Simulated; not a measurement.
# V_S-Sb_Al in SrAl2S4 (Cccm), charge +3

One charge state (+3) of a complex in SrAl2S4 (Cccm), run in a cell of 56 host atoms with 1 site emptied and Sb put on another atom's site.

Main program and level: unnamed code; plane-wave PAW DFT, PBEsol; relaxation and single points of a defect supercell at fixed charge in a uniform background.

## Step 1: The starting structure

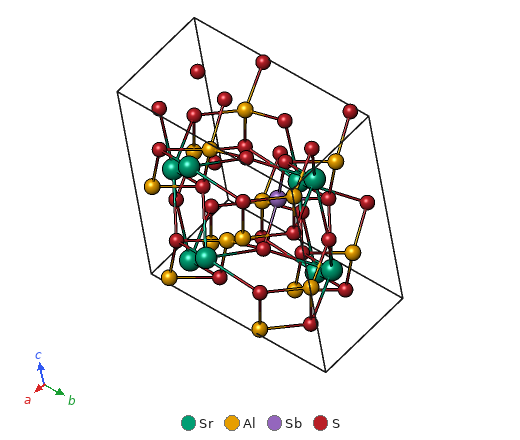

Start, viewed slightly off an axis; strontium teal, aluminium orange, antimony purple, sulfur red. Bonds to atoms that aren't drawn are left out.

The cell holds 55 atoms: 8 Sr, 15 Al, 1 Sb and 31 S. Cell: a = 14.695 Å, b = 11.978 Å, c = 11.937 Å, α = 75.8°, β = 52.2°, γ = 52.0°. It derives from SrAl2S4 (space group Cccm). Nearest the centre at fractional (0.400, 0.519, 0.855): Sb14 at 1.12 Å, Al12 at 2.37 Å, S48 at 2.66 Å, S30 at 2.88 Å, S25 at 2.97 Å, Sr6 at 3.27 Å, S49 at 3.46 Å, S32 at 3.62 Å. The cell carries charge +3.

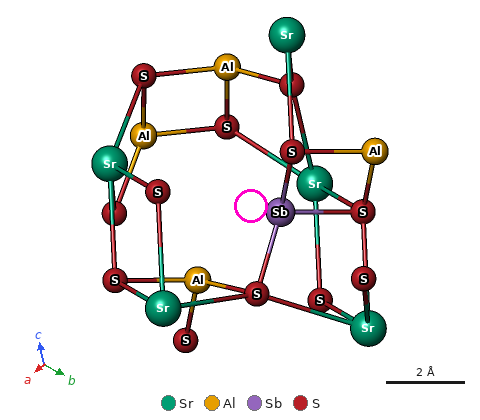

The atoms within 5 Å of the centre. A ring marks the centre wherever it is empty.

Known beforehand: the electronic dielectric constant, (5.15, 4.65, 4.64), and the static one, (9.32, 8.46, 7.92), computed on the host (DFPT, PBEsol).

The cell's shortest repeat is 11.8 Å.

Spin is on, and the cell's moment is fixed at 1 μB.

## Step 2: Relaxing the atoms, PBEsol

The atoms start from small random displacements. Forces are taken at one point at (¼, ¼, ¼). The cell holds 3 electrons fewer than the neutral one, with a uniform background that keeps it neutral on the whole. The electron count is odd, so at least one spin is unpaired; this run locks the moment at 1 μB.

qp3_M1.relax/input.yaml

```yaml
crystal:
  lattice:
    - [0.0, 10.36681651, 10.41477529]
    - [5.9170856, 0.0, 10.41477529]
    - [5.9170856, 10.36681651, 0.0]
  atoms:
    - { symbol: Sr, position: [0.375, 0.875, 0.125] }
    - { symbol: Sr, position: [0.375, 0.875, 0.625] }
    - { symbol: Sr, position: [0.875, 0.375, 0.125] }
    - { symbol: Sr, position: [0.875, 0.375, 0.625] }
    - { symbol: Sr, position: [0.125, 0.625, 0.375] }
    - { symbol: Sr, position: [0.125, 0.625, 0.875] }
    - { symbol: Sr, position: [0.625, 0.125, 0.375] }
    - { symbol: Sr, position: [0.625, 0.125, 0.875] }
    - { symbol: Al, position: [0.11860937, 0.88139063, 0.11981371] }
    - { symbol: Al, position: [0.11860937, 0.88139063, 0.61981371] }
    - { symbol: Al, position: [0.61860937, 0.38139063, 0.11981371] }
    - { symbol: Al, position: [0.61860937, 0.38139063, 0.61981371] }
    - { symbol: Al, position: [0.38139063, 0.61860937, 0.38018629] }
    - { symbol: Sb, position: [0.38139063, 0.61860937, 0.88018629] }
    - { symbol: Al, position: [0.88139063, 0.11860937, 0.38018629] }
    - { symbol: Al, position: [0.88139063, 0.11860937, 0.88018629] }
    - { symbol: Al, position: [0.36981371, 0.13018629, 0.36860937] }
    - { symbol: Al, position: [0.36981371, 0.13018629, 0.86860937] }
    - { symbol: Al, position: [0.86981371, 0.63018629, 0.36860937] }
    - { symbol: Al, position: [0.86981371, 0.63018629, 0.86860937] }
    - { symbol: Al, position: [0.13018629, 0.36981371, 0.13139063] }
    - { symbol: Al, position: [0.13018629, 0.36981371, 0.63139063] }
    - { symbol: Al, position: [0.63018629, 0.86981371, 0.13139063] }
    - { symbol: Al, position: [0.63018629, 0.86981371, 0.63139063] }
    - { symbol: S, position: [0.32363617, 0.67636383, 0.09106716] }
    - { symbol: S, position: [0.32363617, 0.67636383, 0.59106716] }
    - { symbol: S, position: [0.82363617, 0.17636383, 0.09106716] }
    - { symbol: S, position: [0.82363617, 0.17636383, 0.59106716] }
    - { symbol: S, position: [0.17636383, 0.82363617, 0.40893284] }
    - { symbol: S, position: [0.17636383, 0.82363617, 0.90893284] }
    - { symbol: S, position: [0.67636383, 0.32363617, 0.40893284] }
    - { symbol: S, position: [0.67636383, 0.32363617, 0.90893284] }
    - { symbol: S, position: [0.34106716, 0.15893284, 0.07363617] }
    - { symbol: S, position: [0.34106716, 0.15893284, 0.57363617] }
    - { symbol: S, position: [0.84106716, 0.65893284, 0.07363617] }
    - { symbol: S, position: [0.84106716, 0.65893284, 0.57363617] }
    - { symbol: S, position: [0.15893284, 0.34106716, 0.42636383] }
    - { symbol: S, position: [0.15893284, 0.34106716, 0.92636383] }
    - { symbol: S, position: [0.65893284, 0.84106716, 0.42636383] }
    - { symbol: S, position: [0.65893284, 0.84106716, 0.92636383] }
    - { symbol: S, position: [0.41743095, 0.91743095, 0.33256905] }
    - { symbol: S, position: [0.41743095, 0.91743095, 0.83256905] }
    - { symbol: S, position: [0.91743095, 0.41743095, 0.33256905] }
    - { symbol: S, position: [0.91743095, 0.41743095, 0.83256905] }
    - { symbol: S, position: [0.08256905, 0.08256905, 0.16743095] }
    - { symbol: S, position: [0.08256905, 0.08256905, 0.66743095] }
    - { symbol: S, position: [0.58256905, 0.58256905, 0.16743095] }
    - { symbol: S, position: [0.58256905, 0.58256905, 0.66743095] }
    - { symbol: S, position: [0.08256905, 0.58256905, 0.16743095] }
    - { symbol: S, position: [0.08256905, 0.58256905, 0.66743095] }
    - { symbol: S, position: [0.58256905, 0.08256905, 0.16743095] }
    - { symbol: S, position: [0.58256905, 0.08256905, 0.66743095] }
    - { symbol: S, position: [0.41743095, 0.41743095, 0.33256905] }
    - { symbol: S, position: [0.91743095, 0.91743095, 0.33256905] }
    - { symbol: S, position: [0.91743095, 0.91743095, 0.83256905] }
  host:
    repeats: [1, 1, 1]
    atoms:
      - { symbol: Sr, position: [0.375, 0.875, 0.125] }
      - { symbol: Sr, position: [0.375, 0.875, 0.625] }
      # ... 54 more atoms of the perfect host
total_charge: 3
basis:
  ecutwfc: 420
  xc_grid: 2
hamiltonian:
  xc: pbesol
kpoints:
  mp_grid: { grid: [1, 1, 1], shift: [0.25, 0.25, 0.25] }
magnetization:
  spin_polarized: true
  initial_magnetization: 1
  spin_locking: { lock_magnetization: hard }
scf:
  occupations: { method: fixed }
  max_iter: 80
output:
  forces: true
  charged_corrections:
    epsilon: [5.15, 4.65, 4.64]
    static_epsilon: [9.32, 8.46, 7.92]
    defect_position: [0.40014, 0.519295, 0.855177]
relax:
  f_tol: 0.03
  max_steps: 80
  random_displacement: { seed: 7956 }
checkpoint:
  write: "../qp3_M1.relax.run"
  compress: false
  write_wavefunctions: true
  write_every: 100000
```

The run is started by

```
$ dft run input.yaml --threads 4 --pin off --max-ram 6594MiB --backend cpu --events-out ev --progress --plain --runs-dir out
```

Numbers of over 12 decimals in the logs are rounded to 6 here.

Output:

```text
[... repeated set-up lines and file paths are left out, and long positions are rounded to six places ...]
Engine: dft, aarch64-unknown-linux-gnu
Pseudopotentials: kind: paw
Pseudopotential: Sr, paw, valence charge 10, recommended cutoff 420 eV (normal), Sr.paw
Pseudopotential: Al, paw, valence charge 3, recommended cutoff 420 eV (normal), Al.paw
Pseudopotential: Sb, paw, valence charge 15, recommended cutoff 420 eV (normal), Sb.paw
Pseudopotential: S, paw, valence charge 6, recommended cutoff 420 eV (normal), S.paw
Functional definition: PBEsol
  exchange = pbesol_x
  correlation = pbesol_c
Crystal: 55 atoms, lattice volume = 1277.713 Å³
Basis set: ecut = 420 eV, 24919 PW (Γ), exchange–correlation on 200×162×160 points (8 copies of the dense FFT grid, shifted against one another)
Bands: 217, of which v1, the nominal top of the filled ones, is band 162 counted from 1 (161 counted from 0)
Symmetry: 1 space group operations
k-points: 1
Non-local potential: Sr, projectors of the file, l = 0: 3, l = 1: 2, l = 2: 2
Non-local potential: Al, projectors of the file, l = 0: 2, l = 1: 2, l = 2: 1
Non-local potential: Sb, projectors of the file, l = 0: 2, l = 1: 2, l = 2: 2, l = 3: 2
Non-local potential: S, projectors of the file, l = 0: 2, l = 1: 2, l = 2: 2
PAW form: soft (Blöchl's): semilocal exchange-correlation on the pseudo side does not see the compensation charge
PAW frozen core: Sr, regenerated for the run's functional, and the local potential with it (the file was generated under x = pbe(κ = 0.804, μ = 0.219515), c = pbe(β = 0.066725))
PAW frozen core: Al, regenerated for the run's functional, and the local potential with it (the file was generated under x = pbe(κ = 0.804, μ = 0.219515), c = pbe(β = 0.066725))
PAW frozen core: Sb, regenerated for the run's functional, and the local potential with it (the file was generated under x = pbe(κ = 0.804, μ = 0.219515), c = pbe(β = 0.066725))
PAW frozen core: S, regenerated for the run's functional, and the local potential with it (the file was generated under x = pbe(κ = 0.804, μ = 0.219515), c = pbe(β = 0.066725))
PAW one-centre angular grid: Sr, 110 points (default); XC on 64 Gauss nodes
PAW one-centre angular grid: Al, 110 points (default); XC on 64 Gauss nodes
PAW one-centre angular grid: Sb, 590 points (default); XC on 64 Gauss nodes
PAW one-centre angular grid: S, 110 points (default); XC on 64 Gauss nodes
Initial density: superposition of atomic densities (chi_scale 0.1, normalization cell, long waves kept (reshape's long-wave potential 0.09 eV rms))
Starting moments: Σ|m| = 1 μB on 55 of 55 sites
Initial wavefunctions: pseudopotential atomic-orbital guess
Functional: x = pbesol(κ = 0.804, μ = 0.123457), c = pbesol(β = 0.046)
SCF iter   1: F=—  HF=-69752.267964 eV  |F-HF|=—  |Δ(HF+E_count)|=         —  Δρ=2.08e-2 (↑2.00e-2 ↓2.08e-2)  dr2=4.11e1  dr2_m=5.02e-2  M=1.000 μB ∫|m|=1.016 μB  β_m=0.30  ethr=3.10e-3  ⟨swp⟩=8.0  Hψ=2012  notcnv=0  defer=106
preconditioner: auto → Resta (q_TF=auto, 2.169 Å⁻¹)  ε∞=3.9  [insulator: Δε(μ)=0.506 eV  Ē_g=9.581 eV  n_scr=192 (ndim 8)  ℏωp=16.4 eV  f_vac=0.001  ε∞_Penn≈3.9]
spin=Collinear: Resta preconditioning applied to the charge; magnetization (m = ρ↑ − ρ↓) channel mixes plain (no charge-response kernel on spin).
SCF iter   2: F=—  HF=-69744.347009 eV  |F-HF|=—  |Δ(HF+E_count)|=    7.92e0  Δρ=1.42e-2 (↑1.41e-2 ↓1.42e-2)  dr2=1.90e1  dr2_m=9.34e-3  M=1.000 μB ∫|m|=1.017 μB  β_m=0.60  ethr=3.10e-3  ⟨swp⟩=5.0  Hψ=803  notcnv=0  defer=107
SCF iter   3: F=—  HF=-69737.505692 eV  |F-HF|=—  |Δ(HF+E_count)|=    6.84e0  Δρ=5.71e-3 (↑3.57e-3 ↓5.71e-3)  dr2=2.32e0  dr2_m=4.92e-2  M=1.000 μB ∫|m|=1.133 μB  β_m=0.60  ethr=3.10e-3  ⟨swp⟩=4.0  Hψ=798  notcnv=0  defer=107
SCF iter   4: F=—  HF=-69737.145456 eV  |F-HF|=—  |Δ(HF+E_count)|=   3.60e-1  Δρ=2.75e-3 (↑1.82e-3 ↓2.75e-3)  dr2=4.67e-1  dr2_m=9.82e-3  M=1.000 μB ∫|m|=1.104 μB  β_m=0.62  ethr=7.18e-4  ⟨swp⟩=4.0  Hψ=549  notcnv=0  defer=107
SCF iter   5: F=—  HF=-69737.164119 eV  |F-HF|=—  |Δ(HF+E_count)|=   1.87e-2  Δρ=3.08e-3 (↑9.48e-4 ↓3.08e-3)  dr2=4.61e-1  dr2_m=2.41e-2  M=1.000 μB ∫|m|=1.124 μB  β_m=0.63  ethr=1.45e-4  ⟨swp⟩=3.0  Hψ=649  notcnv=0  defer=107
SCF iter   6: F=—  HF=-69737.146216 eV  |F-HF|=—  |Δ(HF+E_count)|=   1.79e-2  Δρ=1.48e-3 (↑3.62e-4 ↓1.48e-3)  dr2=9.51e-2  dr2_m=5.95e-3  M=1.000 μB ∫|m|=1.088 μB  β_m=0.63  ethr=1.43e-4  ⟨swp⟩=2.0  Hψ=339  notcnv=0  defer=107
SCF iter   7: F=—  HF=-69737.152977 eV  |F-HF|=—  |Δ(HF+E_count)|=   6.76e-3  Δρ=5.42e-4 (↑1.83e-4 ↓5.42e-4)  dr2=8.63e-3  dr2_m=8.41e-4  M=1.000 μB ∫|m|=1.082 μB  β_m=0.81  ethr=2.94e-5  ⟨swp⟩=2.0  Hψ=338  notcnv=0  defer=107
SCF iter   8: F=—  HF=-69737.160214 eV  |F-HF|=—  |Δ(HF+E_count)|=   7.24e-3  Δρ=4.97e-4 (↑1.41e-4 ↓4.97e-4)  dr2=1.23e-2  dr2_m=6.03e-4  M=1.000 μB ∫|m|=1.086 μB  β_m=0.81  ethr=2.67e-6  ⟨swp⟩=2.0  Hψ=626  notcnv=0  defer=107
SCF iter   9: F=—  HF=-69737.161660 eV  |F-HF|=—  |Δ(HF+E_count)|=   1.45e-3  Δρ=1.48e-4 (↑6.83e-5 ↓1.48e-4)  dr2=1.08e-3  dr2_m=4.92e-5  M=1.000 μB ∫|m|=1.087 μB  β_m=0.84  ethr=2.67e-6  ⟨swp⟩=2.0  Hψ=339  notcnv=0  defer=107
SCF iter  10: F=—  HF=-69737.162119 eV  |F-HF|=—  |Δ(HF+E_count)|=   4.59e-4  Δρ=1.43e-4 (↑3.74e-5 ↓1.43e-4)  dr2=5.32e-4  dr2_m=5.39e-5  M=1.000 μB ∫|m|=1.086 μB  β_m=0.78  ethr=3.33e-7  ⟨swp⟩=2.0  Hψ=461  notcnv=0  defer=107
SCF iter  11: F=—  HF=-69737.162291 eV  |F-HF|=—  |Δ(HF+E_count)|=   1.72e-4  Δρ=2.37e-4 (↑2.42e-5 ↓2.37e-4)  dr2=2.37e-3  dr2_m=1.63e-4  M=1.000 μB ∫|m|=1.086 μB  β_m=0.83  ethr=1.65e-7  ⟨swp⟩=2.5  Hψ=534  notcnv=0  defer=107  recentre
SCF iter  12: F=—  HF=-69737.162288 eV  |F-HF|=—  |Δ(HF+E_count)|=   3.72e-6  Δρ=6.76e-5 (↑1.48e-5 ↓6.76e-5)  dr2=1.35e-4  dr2_m=1.19e-5  M=1.000 μB ∫|m|=1.086 μB  β_m=0.71  ethr=1.65e-7  ⟨swp⟩=2.0  Hψ=450  notcnv=0  defer=107
SCF iter  13: F=—  HF=-69737.162302 eV  |F-HF|=—  |Δ(HF+E_count)|=   1.42e-5  Δρ=5.16e-5 (↑3.68e-6 ↓5.16e-5)  dr2=1.15e-4  dr2_m=7.88e-6  M=1.000 μB ∫|m|=1.085 μB  β_m=0.82  ethr=4.19e-8  ⟨swp⟩=2.0  Hψ=509  notcnv=0  defer=107
SCF iter  14: F=—  HF=-69737.162301 eV  |F-HF|=—  |Δ(HF+E_count)|=   5.66e-7  Δρ=8.56e-6 (↑2.08e-6 ↓8.56e-6)  dr2=3.66e-6  dr2_m=2.07e-7  M=1.000 μB ∫|m|=1.085 μB  β_m=0.70  ethr=6.97e-9  ⟨swp⟩=2.0  Hψ=1073  notcnv=0
SCF iter  15: F=-69737.162301 eV  HF=-69737.162301 eV  |F-HF|=1.89e-7  |Δ(HF+E_count)|=   6.88e-8  Δρ=2.72e-6 (↑7.69e-7 ↓2.72e-6)  dr2=3.01e-7  dr2_m=2.21e-8  M=1.000 μB ∫|m|=1.085 μB  ethr=1.13e-9  ⟨swp⟩=2.5  Hψ=750  notcnv=0
SCF 1 converged in 15 iterations: F = -69737.162301 eV  dr2 = 3.01e-7
[...]
relax step   6: F+E_penalty+E_count = -69740.09388002 eV  Δ(F+E_penalty+E_count) = -9.939e-2 eV  max|allowed force component| = 3.407e-1 eV/Å  Δτ_max = 0.1906 Å  (7 SCF iters, dr2 threshold 7.71e-5 eV, accepted)
relax step   7: F+E_penalty+E_count = -69740.19251121 eV  Δ(F+E_penalty+E_count) = -9.863e-2 eV  max|allowed force component| = 2.904e-1 eV/Å  Δτ_max = 0.1951 Å  (7 SCF iters, dr2 threshold 5.76e-5 eV, accepted)
relax step   8: F+E_penalty+E_count = -69740.26070492 eV  Δ(F+E_penalty+E_count) = -6.819e-2 eV  max|allowed force component| = 1.145e-1 eV/Å  Δτ_max = 0.1938 Å  (7 SCF iters, dr2 threshold 6.13e-5 eV, accepted)
relax step   9: F+E_penalty+E_count = -69740.14077873 eV  Δ(F+E_penalty+E_count) = +1.199e-1 eV  max|allowed force component| = 3.158e-1 eV/Å  Δτ_max = 0.1962 Å  (10 SCF iters, dr2 threshold 2.04e-6 eV, rejected (line search))
relax step  10: F+E_penalty+E_count = -69740.26490785 eV  Δ(F+E_penalty+E_count) = -4.203e-3 eV  max|allowed force component| = 1.385e-1 eV/Å  Δτ_max = 0.0665 Å  (11 SCF iters, accepted)
relax step  11: F+E_penalty+E_count = -69740.27139821 eV  Δ(F+E_penalty+E_count) = -6.490e-3 eV  max|allowed force component| = 2.815e-2 eV/Å  Δτ_max = 0.0289 Å  (7 SCF iters, dr2 threshold 2.98e-6 eV, accepted)
iter 1 solved again at ethr=7.85e-11 eV; its pass at ethr=3.10e-3 eV (dr2=2.54e-7 eV) is discarded
SCF iter   1: F=—  HF=-69740.271398 eV  |F-HF|=—  |Δ(HF+E_count)|=         —  Δρ=1.97e-6 (↑1.51e-6 ↓1.97e-6)  dr2=2.54e-7  dr2_m=4.04e-9  M=1.000 μB ∫|m|=1.088 μB  β_m=0.30  ethr=7.85e-11  ⟨swp⟩=1.0  Hψ=1000  notcnv=0  defer=102
SCF iter   2: F=—  HF=-69740.271398 eV  |F-HF|=—  |Δ(HF+E_count)|=   6.94e-8  Δρ=1.23e-6 (↑1.15e-6 ↓1.23e-6)  dr2=1.19e-7  dr2_m=7.32e-10  M=1.000 μB ∫|m|=1.088 μB  β_m=0.56  ethr=7.85e-11  ⟨swp⟩=1.0  Hψ=332  notcnv=0  defer=102
iter 3 did not close the SCF: its close was put off for a magnetic moment that had not settled (scf_convergence_deferred on its scf_iter line)
SCF iter   3: F=-69740.271398 eV  HF=-69740.271398 eV  |F-HF|=3.64e-10  |Δ(HF+E_count)|=   1.44e-7  Δρ=1.21e-6 (↑5.07e-7 ↓1.21e-6)  dr2=8.58e-8  dr2_m=3.32e-9  M=1.000 μB ∫|m|=1.088 μB  β_m=0.57  ethr=3.10e-11  ⟨swp⟩=3.0  Hψ=1062  notcnv=0
iter 4 did not close the SCF: its close was put off for a magnetic moment that had not settled (scf_convergence_deferred on its scf_iter line)
SCF iter   4: F=-69740.271398 eV  HF=-69740.271398 eV  |F-HF|=4.64e-8  |Δ(HF+E_count)|=   4.35e-8  Δρ=1.21e-6 (↑2.51e-7 ↓1.21e-6)  dr2=7.79e-8  dr2_m=3.78e-9  M=1.000 μB ∫|m|=1.088 μB  β_m=0.46  ethr=2.66e-11  ⟨swp⟩=2.0  Hψ=1041  notcnv=0
SCF iter   5: F=-69740.271398 eV  HF=-69740.271398 eV  |F-HF|=2.43e-9  |Δ(HF+E_count)|=   9.42e-9  Δρ=1.74e-7 (↑1.27e-7 ↓1.74e-7)  dr2=2.13e-9  dr2_m=4.20e-11  M=1.000 μB ∫|m|=1.088 μB  ethr=2.41e-11  ⟨swp⟩=2.0  Hψ=961  notcnv=0
SCF 12 converged in 5 iterations: F = -69740.271398 eV  dr2 = 2.13e-9
relax step  12: F+E_penalty+E_count = -69740.27139832 eV  Δ(F+E_penalty+E_count) = -1.097e-7 eV  max|allowed force component| = 2.814e-2 eV/Å  Δτ_max = 0.0000 Å  (5 SCF iters, accepted)
NSCF: frozen V_eff on 1 k-points
the band table was solved once a step of the walk had ended and its energy, with any forces and stress, was formed, with the checks that follow a solve (2399 applications of the Hamiltonian). They found nothing against the state; [...]
SCF converged after 5 iterations
Magnetization: 1.0000 μB (162.0000 up, 161.0000 down)
Absolute magnetization: 1.0859 μB (∫|ρ↑−ρ↓|, with the PAW one-centre terms)
Spin contamination: 0.0004 ħ² per cell (⟨S²⟩ above its minimum at these occupations)
Per-site moments (μB) at R_I (Å): [(0.000764442, 1.247125), (0.000752158, 1.266151), (0.000830045, 1.236562), [... 52 left out ...]
Free energy (F): -69740.271398 eV
Harris-Foulkes:  -69740.271398 eV  (|F-HF|=2.43e-9)
Internal energy: -69740.271398 eV  (E = F + TS)
E sigma→0 (E₀):  -69740.271398 eV
Fermi energy:    4.348634 (↑ 4.316455, ↓ 4.348634) eV
--- Per-component energies (eV) ---
  E_band       = -1230.267475
  E_kinetic    = 5819.552045
  E_local      = -12508.221407  (includes V_loc(G=0)·N_el)
  E_nonlocal   = 3023.805780
  E_hartree    = 3997.272697
  E_xc         = -5073.008945
  E_vxc        = -4523.561027  (∫ρ·V_xc dr)
  E_paw        = -50586.514576  (= ΣΔE_a)
  E_vpaw       = -1036.388615  (= ΣTr[D̂ρ^β])
  E_aug_tail   = -0.000001  (compensation charges beyond the density's cutoff)
  E_ewald      = -14416.771142
  E_core_change = 3.614150  (= ΣΔE_core)
  E_smearing   = -0.000000  (= −TS)
  E_closure    = -0.000000  (closes the sum)
  E_deformation_potential = 36.785026  (in the stress; not in F)
  Σ components = -69740.271398   (vs F -69740.271398, Δ=0.00e0)
--- Forces (eV/Å), atoms counted from 1 ---
  atom   1  Sr    -0.00250293     0.00216132    -0.00081216
  atom   2  Sr     0.00370533     0.00509900     0.00302421
  [... 3 atoms left out ...]
  atom   6  Sr    -0.00085760     0.00296299     0.00853982
  [... 1 atom left out ...]
  atom   8  Sr    -0.00825974    -0.00256526    -0.00764002
  [... 3 atoms left out ...]
  atom  12  Al    -0.00357149     0.00590080     0.01685205
  [... 1 atom left out ...]
  atom  14  Sb     0.01556665    -0.02396228     0.01439081
  [... 10 atoms left out ...]
  atom  25  S      0.00971279     0.00090102    -0.00165929
  atom  26  S     -0.02058807    -0.00420478    -0.00815948
  [... 3 atoms left out ...]
  atom  30  S     -0.00782808     0.00416792    -0.00799976
  [... 1 atom left out ...]
  atom  32  S     -0.00876642     0.00737915     0.00444028
  [... 15 atoms left out ...]
  atom  48  S     -0.01427982     0.00432611    -0.01477740
  atom  49  S      0.00366084     0.00989424     0.00014562
  [... 6 atoms left out ...]
  max |Σ_I F_I| component: 1.95e-5 eV/Å
--- Charged-cell corrections in eV (Makov–Payne, q = +3.000 e, ε = [9.320, 8.460, 7.920]) ---
  F (periodic)     = -69740.271398  (uncorrected; the corrections below are reported, never added to it)
  E_corr1          = +2.008971  (monopole, q²α_M/2ε̄L, of the cell on which ε is isotropic)
  F Makov-Payne    = -69738.262427  (F + E_corr1; no measured alignment; for a localised charge, not one spread in a band: unchecked)
  no potential alignment in this run, which stands beside a crystal: run the host's input off dft write-host-input, and read the two finished runs by dft place-levels (neither reads a slab, a wire or a sheet, whose cell leaves a vacuum)
--- Band table (eV) ---
  k-point 0 ↑: bands = ["-29.1538", "-29.0862", "-28.9331", "-28.9301", [... 209 left out ...] "10.6368", "10.6737", "10.7254", "10.7577"]
  k-point 0 ↓: bands = ["-29.1533", "-29.0857", "-28.9324", "-28.9298", [... 209 left out ...] "10.6448", "10.6817", "10.7319", "10.7658"]
--- Relaxed structure (12 steps of the walk, 11 accepted, 0 SCFs on fresh bases) ---
  F+E_penalty+E_count = -69740.27139832 eV   max|allowed force component| = 2.814e-2 eV/Å
  atoms:
    - { symbol: Sr, position: [0.371649, 0.880175, 0.127222] }
    - { symbol: Sr, position: [0.368646, 0.882128, 0.628289] }
    [... 3 atoms left out ...]
    - { symbol: Sr, position: [0.099143, 0.641663, 0.886144] }
    [... 1 atom left out ...]
    - { symbol: Sr, position: [0.634543, 0.113727, 0.866065] }
    [... 3 atoms left out ...]
    - { symbol: Al, position: [0.715105, 0.395533, 0.519302] }
    [... 1 atom left out ...]
    - { symbol: Sb, position: [0.388802, 0.570331, 0.884368] }
    [... 10 atoms left out ...]
    - { symbol: S, position: [0.323306, 0.674854, 0.094677] }
    - { symbol: S, position: [0.320839, 0.676035, 0.595993] }
    [... 3 atoms left out ...]
    - { symbol: S, position: [0.178452, 0.812832, 0.911054] }
    [... 1 atom left out ...]
    - { symbol: S, position: [0.664918, 0.327780, 0.912009] }
    [... 15 atoms left out ...]
    - { symbol: S, position: [0.577022, 0.595732, 0.678344] }
    - { symbol: S, position: [0.081467, 0.578235, 0.169454] }
    [... 6 atoms left out ...]
```

Elapsed: 4.8 min, on 4 threads of Arm Neoverse V2, shared host; peak memory 3.1 GiB; 19 min of CPU time.

(Part 1 of 2 ends here.)

[Logs are printed without paths, hosts, clocks, repeated set-up lines and the standing remarks that a program may print on its own settings, such as how far it seeks lower states.]

[Hosts, paths, dates, database ids (printed as entryN), source tags and the programs' standing remarks are cut or masked in the printed files.]

[A defect's name tells the site on which it was built; relaxed atoms can leave that site.]

[For some hosts the program warned that the k-mesh of the response run may be too coarse for force constants and the static dielectric constant; such warnings are not shown here.]
